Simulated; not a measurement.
# Charge state +2 of V_O in MgO (Fm-3m), part 2 of 2

Aim: the structure, spin and electronic states of V_O in MgO (Fm-3m) with charge +2. The model is a cell of 54 host atoms with 1 O taken out.

Plane-wave PAW DFT, r2SCAN; relaxation and single points of a defect supercell at fixed charge in a uniform background.

So far: Starting point; Relaxation, r2SCAN.

**3. Levels and charges at this geometry**

Level of this step: plane-wave PAW DFT, r2SCAN; single point of a charged defect supercell on the structure relaxed with r2SCAN; PAW set soft_1.

The relaxed structure is kept and the sampling changed to a 2×2×2 shifted mesh. This run also reports how far each state near the gap is spread.

The sampling is now a 2×2×2 shifted mesh.

qp2.point/input.yaml

```yaml
crystal:
  checkpoint: "../qp2.relax.run"
  host: checkpoint
total_charge: 2
basis:
  ecutwfc: 500
  xc_grid: 2
hamiltonian:
  xc: r2scan
  pseudopotentials: { kind: paw, paw: { folder: soft_1 } }
kpoints:
  mp_grid: { grid: [2, 2, 2], shift: [0.5, 0.5, 0.5] }
scf:
  occupations: { method: fermi_dirac, width: 0.01 }
  max_iter: 100
output:
  forces: true
  eigenvalues: true
  charged_corrections:
    epsilon: 3.24
    static_epsilon: 10.37
    defect_position: [0.5, 0.5, 0.5]
  eigenstates: { localisation: true }
  populations: true
  band_densities: [{ bands: [v1, v1] }, { bands: [c1, c1] }]
  write_density: true
  write_potential: true
  volumetric_format: npy
checkpoint:
  read: "../qp2.relax.run"
  write: "../qp2.point.run"
  compress: false
  write_wavefunctions: false
  write_every: 100000
```

Launch:

```bash
> dft run input.yaml --threads 4 --pin off --max-ram 7536MiB --backend cpu --events-out ev --progress --plain --runs-dir out
```

Numbers of over 12 decimals in the logs are rounded to 6 here.

Output:

```text
[...]
crystal.checkpoint: the structure is that of <dir>, a `relax` run, at its step 5: its result, under r2scan at a charge of 2 e; 53 atoms read, 0 with a starting moment; crystal.structure_sha256 for this input is
[...]
Crystal: 53 atoms, lattice volume = 502.776 Å³
Basis set: ecut = 500 eV, 12675 PW (Γ), exchange–correlation on 144×144×144 points (8 copies of the dense FFT grid, shifted against one another)
Bands: 265, of which v1, the nominal top of the filled ones, is band 212 counted from 1 (211 counted from 0)
Symmetry: 1 space group operations
[...]
k-points: 4 of 8 (time reversal used)
[...]
SCF iter   6: F=-66902.073763 eV  HF=-66902.073763 eV  |F-HF|=2.93e-8  |Δ(HF+E_count)|=   6.90e-7  Δρ=5.91e-6  dr2=9.94e-8  dr2_τ=1.45e-8  ethr=2.36e-11  ⟨swp⟩=9.5  Hψ=7278  notcnv=0
SCF 1 converged in 6 iterations: F = -66902.073763 eV  dr2 = 9.94e-8
[...]
SCF converged after 6 iterations
Free energy (F): -66902.073763 eV
[...]
Internal energy: -66902.073763 eV  (E = F + TS)
E sigma→0 (E₀):  -66902.073763 eV
Fermi energy:    9.012818 eV
[...]
--- Forces (eV/Å), atoms counted from 1 ---
  atom   1  Mg    -0.00047557    -0.00031185    -0.00046095
  atom   2  O     -0.00202198    -0.00255568    -0.00253936
  [... 13 atoms left out ...]
  atom  16  O      0.00141414    -0.00112921     0.00035078
  [... 11 atoms left out ...]
  atom  28  Mg    -0.00679890    -0.00508114     0.03877766
  [... 2 atoms left out ...]
  atom  31  O     -0.00157487    -0.00096468     0.00159409
  atom  32  Mg    -0.00550332     0.03817769    -0.00629679
  atom  33  O      0.01096895    -0.01159226     0.01173731
  atom  34  Mg    -0.03984810     0.00632287     0.00453891
  [... 9 atoms left out ...]
  atom  44  Mg     0.03841827    -0.00601172    -0.00626158
  atom  45  O     -0.01205833     0.01228548     0.01131351
  atom  46  Mg     0.00490553    -0.03903376     0.00514418
  [... 3 atoms left out ...]
  atom  50  Mg     0.00559210     0.00605208    -0.03862776
  [... 3 atoms left out ...]
  max |Σ_I F_I| component: 1.04e-2 eV/Å
--- Charged-cell corrections in eV (Makov–Payne, q = +2.000 e, ε = 3.240 of the electrons, 10.370 with the ions) ---
[...]
E_corr1          = +3.228629  (monopole, q²α_M/2εL)
  F Makov-Payne    = n/a  (the rows are of the electrons' constant alone; dft place-levels tells what screens the charge)
[...]
--- Band table (eV) ---
[...]
[... further k-points left out ...]
--- Löwdin populations: 53 sites ---
  site symbol       q [e]
     0     Mg      8.4192
     1      O      7.4124
  [... 13 atoms left out ...]
    15      O      7.3985
  [... 11 atoms left out ...]
    27     Mg      8.4476
  [... 2 atoms left out ...]
    30      O      7.3985
    31     Mg      8.4476
    32      O      7.3983
    33     Mg      8.4476
  [... 9 atoms left out ...]
    43     Mg      8.4476
    44      O      7.3983
    45     Mg      8.4476
  [... 3 atoms left out ...]
    49     Mg      8.4476
  [... 3 atoms left out ...]
  spilling = 0.008475 (of n_electrons = 424.000000)
--- Band densities, each state counted as filled ---
  window                                       electrons  max residual (eV)  cut levels
  bands: [v1, v1]                               2.000000             3.3e-9           1
  bands: [c1, c1]                               2.000000             2.6e-4           0
```

Run time: 54 s. Hardware: 4 threads of Arm Neoverse V2, shared host; peak memory 3.3 GiB; 3.4 min of CPU time.

Under r2SCAN at a 2×2×2 shifted mesh the largest force component on this structure is 0.04 eV/Å.

From eigenstates.tsv, first k-point; energies on the run's zero. The participation number counts the atoms that a state is spread over, of 53; bands count from 0.

```
spin  band  energy (eV)  occupation  participation  largest share on  share
both   206        7.072        2.00           23.0               O53   0.08
both   207        7.086        2.00           23.0                O2   0.09
both   208        7.210        2.00           24.7                O8   0.07
both   209        7.210        2.00           24.7               O20   0.07
both   210        7.475        2.00           26.2               O47   0.06
both   211        7.475        2.00           26.2               O35   0.06
both   212       10.543        0.00           13.4              Mg28   0.11
both   213       14.044        0.00           51.4              Mg28   0.02
both   214       15.175        0.00           32.5              Mg32   0.05
both   215       15.475        0.00           16.6              Mg28   0.10
both   216       15.476        0.00           16.6              Mg32   0.12
```

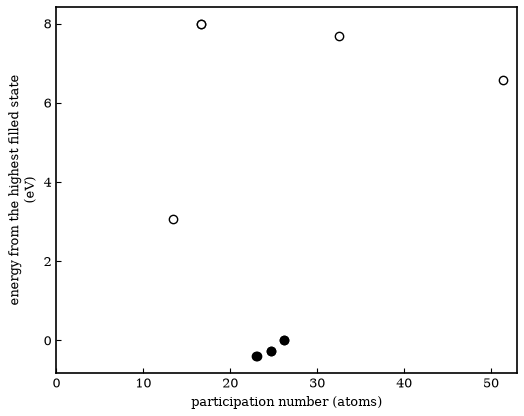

States next to the filling edge at the first k-point: energy against spread. Filled marks are occupied, open marks empty.

Under r2SCAN at the first k-point of a 2×2×2 shifted mesh, the highest filled state is spread over 26 of 53 atoms, and the lowest empty one, 3.07 eV above it, is spread over 13 of 53 atoms.

Löwdin populations of the atoms near the centre, and their excess over far atoms of the same element, which can also hold differences between inequivalent host sites (the log counts sites from 0):

```
atom  distance from the centre (Å)  electrons  excess
Mg50                          2.28      8.448   0.015
Mg34                          2.29      8.448   0.015
Mg32                          2.29      8.448   0.015
Mg46                          2.29      8.448   0.015
Mg44                          2.29      8.448   0.015
Mg28                          2.29      8.448   0.015
 O33                          2.91      7.398  -0.020
 O31                          2.91      7.399  -0.020
```

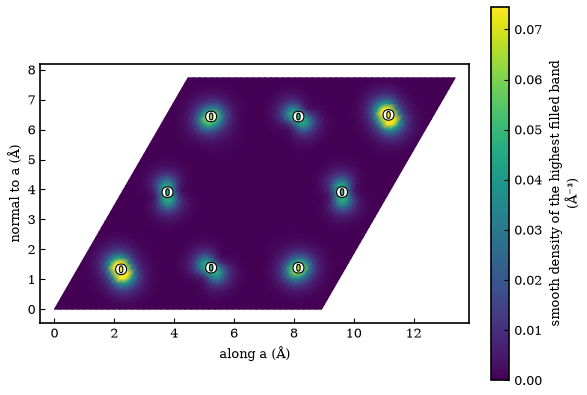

Smooth density of the highest filled band in the ac plane at fractional y = 0.500, through the centre, with atoms of O within 0.45 Å of it.

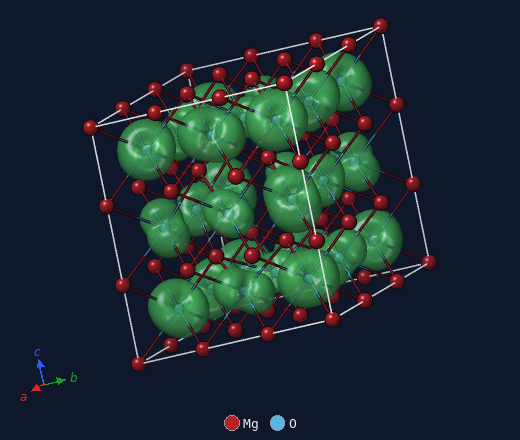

Surface of smooth density of the highest filled band = 0.01 Å⁻³, which holds about 70 % of the integral of its size. Bonds to atoms that aren't drawn are left out.

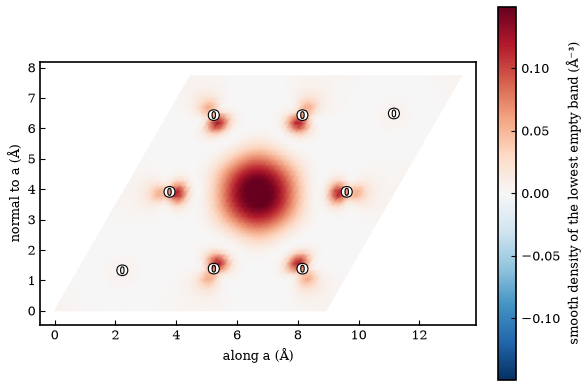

Smooth density of the lowest empty band in the ac plane at fractional y = 0.500, through the centre, with atoms of O within 0.45 Å of it.

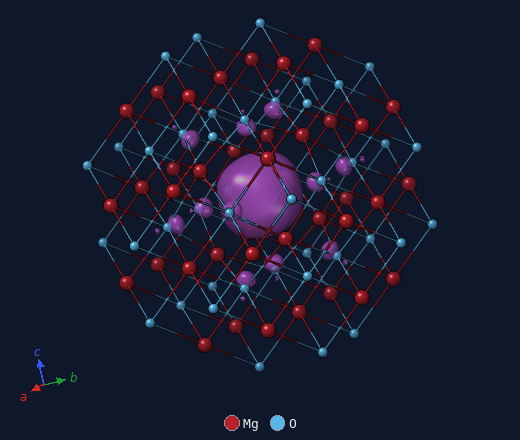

Surface of smooth density of the lowest empty band = 0.058 Å⁻³, which holds about 50 % of the integral of its size. Atoms within 5.5 Å of the centre are drawn.

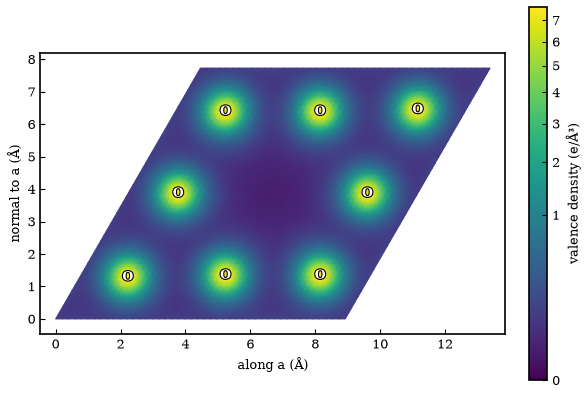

Valence density in the ac plane at fractional y = 0.500, through the centre, with atoms of O within 0.45 Å of it. It is the smooth field of the valence electrons, not physical close to the nuclei. The colour scale is stretched toward low values.

From the caveats of place-levels on the r2SCAN run of this state at a 2×2×2 shifted mesh, each cut to its opening words:

- charge +2: its alignment with the host at atomic sites is doubtful: the cell is too small to show whether the defect's potential has decayed: take a larger one

**4. Summary of results**

| Item | Value |
| --- | --- |
| charge | +2 |
| total moment | none, the run has no spin polarisation |
| energy gained in the first finished relaxation of this state as set up | 3.22 eV, from the randomly displaced start |
| largest displacement from the ideal sites | 0.19 Å |
| atoms nearest to the centre | Mg 2.28, Mg 2.29, Mg 2.29, Mg 2.29, Mg 2.29, Mg 2.29 Å |
| correction by place-levels, image charge and alignment (r2SCAN) | 0.69 eV |
| highest filled state at the first k-point | spread over 26 of 53 atoms |
| lowest empty state at the first k-point | 3.07 eV above it, spread over 13 of 53 atoms |

At charge +2 the cell relaxes by 3.22 eV from its start (a figure that depends in part on that start) in its first finished relaxation; after the last one (r2SCAN) atoms stand up to 0.19 Å from the ideal sites; at the first k-point the highest filled state is spread over 26 of 53 atoms and the lowest empty one lies 3.07 eV above it. place-levels (r2SCAN) holds charge +2 at 0 μB, and puts (+2/+1) at 1.63 eV above the valence top, with a gap of 5.68 eV. The energy fell by 3.224 eV from the randomly displaced start; against the sites as typed, Mg34 ends farthest off, by 0.19 Å, once the mean shift is taken out. Against a neutral run at the same places, place-levels reads the difference in charge as narrow (0.70 Å where it is widest against the cell, wide from 1.26 Å); the carrier so read can be that of either run. Keep in mind: the images are only 8.9 Å apart; r2SCAN makes the gap too small and tends to spread out bound carriers.

[Logs are printed without paths, hosts, clocks, repeated set-up lines and the standing remarks that a program may print on its own settings, such as how far it seeks lower states.]

[Hosts, paths, dates, database ids (printed as entryN), source tags and the programs' standing remarks are cut or masked in the printed files.]

[A defect's name tells the site on which it was built; relaxed atoms can leave that site.]

[For some hosts the program warned that the k-mesh of the response run may be too coarse for force constants and the static dielectric constant; such warnings are not shown here.]
